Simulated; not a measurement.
# Atoms in CdCl₂

CdCl₂, trigonal, space group R3̄m (No. 166); a = 3.821 Å and c = 18.717 Å. Cell and atoms were relaxed with PBEsol.

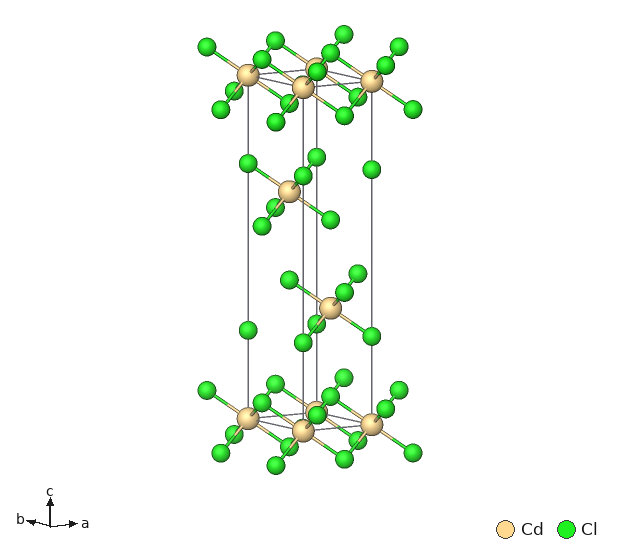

The frame is the conventional cell. Atoms beyond the cell are drawn where they complete the neighbours of those inside.

**By how many Cl atoms is Cd surrounded, and in which shape?** Six Cl, at the corners of an octahedron, 2.63 Å away.

**And seen from Cl: to which atoms is it bound?** To three Cd.

**Which formula do these two numbers give?** Each Cd has 6 bonds to Cl and each Cl has 3 to Cd, so there are 6/3 = 2 Cl for each Cd: CdCl₂.

Run time: 11 s on 4 threads of Arm Neoverse V1, shared host (cell relaxation, PBEsol, CdCl2, 3 atoms, k-mesh 8×8×8, cutoff 420 eV).
